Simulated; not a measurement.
## Run report: C$_{2}$H$_{3}$AuO, single-point calculation

The run: single-point calculation of C$_{2}$H$_{3}$AuO (Au(CO)Me). Method and program: RKS PBE0-D4/def2-TZVP.

The geometry comes from this level: PBE0-D4/def2-SVP.

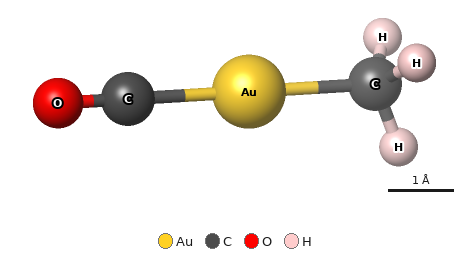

**Figure 1.** The structure as given in the input (ball-and-stick view, seen at a tilt). Sticks mark near contacts.

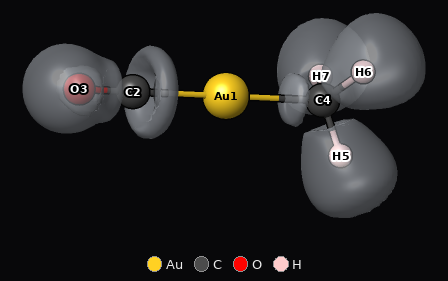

**Figure 2.** Isosurface of the electron localisation function at 0.75 (grey), seen at a tilt. Only the valence region is drawn (cores and ρ < 0.01 e/Å³ removed). Values along some short contacts: C–O (1.13 Å): the ELF peaks at about 0.90 between the atoms; a multiple bond by its length, whose ELF region spreads away from the axis. C–Au (1.96 Å): the ELF peaks at about 0.95 in the valence shell of C, 0.6 Å from its nucleus, and is about 0.20 at the midpoint.

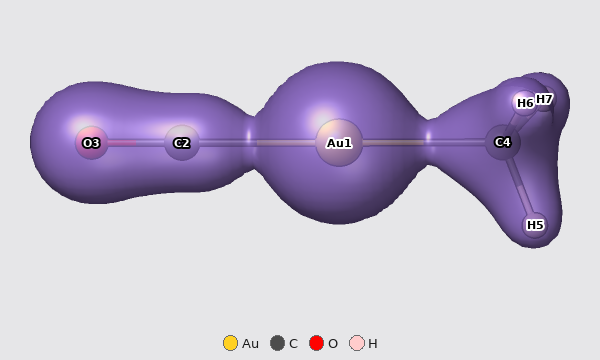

**Figure 3.** Isosurface of the electron density at 0.8 e/Å³ (purple), seen face on. At this value the surface is in one piece. On the grid the lowest density along these lines, outside the cores, is 3.4 e/Å³ (C–O, 1.13 Å), 0.97 e/Å³ (C–Au, 1.96 Å), 1.8 e/Å³ (C–H, 1.10 Å) and 0.94 e/Å³ (C–Au, 2.05 Å).

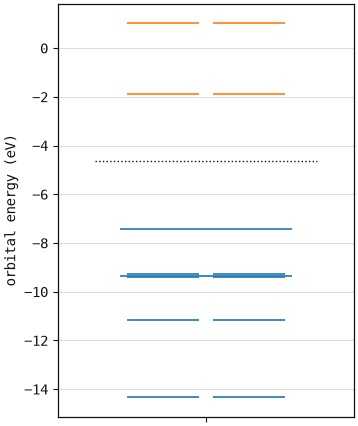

**Figure 4.** Orbital energies near the frontier; the dotted line parts filled from empty levels, and levels within 0.02 eV of each other stand side by side. Highest filled −7.41 eV, lowest empty −1.88 eV, 5.53 eV apart.

These pictures come from the run below.

Input
```yaml
crystal:
  periodic: [false, false, false]
  atoms:
    - {symbol: Au, position_ang: [-0.006573, 0.007174, 0.615702]}
    - {symbol: C, position_ang: [-0.025682, 0.037303, 2.579402]}
    - {symbol: O, position_ang: [-0.036067, 0.056674, 3.710606]}
    - {symbol: C, position_ang: [0.014080, -0.021317, -1.430473]}
    - {symbol: H, position_ang: [-1.010460, -0.056264, -1.835058]}
    - {symbol: H, position_ang: [0.557908, -0.902456, -1.807869]}
    - {symbol: H, position_ang: [0.506784, 0.878897, -1.832311]}
basis:
  gaussian: {orbitals: def2-TZVP, initial_orbitals: start.molden}
hamiltonian: {xc: pbe0, dispersion: d4}
scf: {omitted_lower_state_checks: [starts]}
output: {orbitals: {seedname: orbitals}}
```

Launched with:
```bash
dft run in.yaml --threads 4 --pin off --events-out ev --progress --plain --max-ram 3916MiB
```

Output
```
Functional definition: PBE0
  name "PBE0"
  cite "Adamo & Barone, J. Chem. Phys. 110, 6158 (1999) doi:10.1063/1.478522"
  cite "Perdew, Burke & Ernzerhof, Phys. Rev. Lett. 77, 3865 (1996) doi:10.1103/PhysRevLett.77.3865"
  parent pbe
  parameter a = 0.25
  parameter kappa = 0.804
  parameter beta = 0.06672455060314922
  exchange = (1 - a)*pbe_x(kappa = kappa, mu = beta*pi^2/3) + a*exact_x
  correlation = pbe_c(beta = beta)
these checks for a lower state are left out or cut short: starts
1054 factors; their error is unknown
mean field evaluation 1: about -7858.4293 eV, gradient 1.2e2 eV
mean field evaluation 2: about -7860.6915 eV, gradient 2.3e0 eV
mean field evaluation 4: about -7860.7451 eV, gradient 2.7e-1 eV
mean field -7860.74520819 eV, -288.8770581965 hartree, gradient 8.4e-5 eV, S^2 0.000000; 0 other end points of the search recorded, 0 dependent functions left out
reference -7860.74523889 eV, -288.8770593249 hartree; 21, 21 occupied and 130, 130 virtual orbitals, 1054 factors
Total energy: -7860.84803520 eV, -288.8808370195 hartree
Checks for a lower state left out: starts
```

Summary

- outcome: converged
- total energy: −7860.8480 eV
- mean-field energy: −7860.7452 eV
- dispersion energy: −0.1028 eV
- SCF solution under orbital rotations: stable
- HOMO: −7.41 eV
- LUMO: −1.88 eV
- hardware: 4 threads of Arm Neoverse V2, 23 GiB of memory available, shared host
- wall time: 1.1 s (CPU time 4 s)
- peak memory: 0.29 GiB
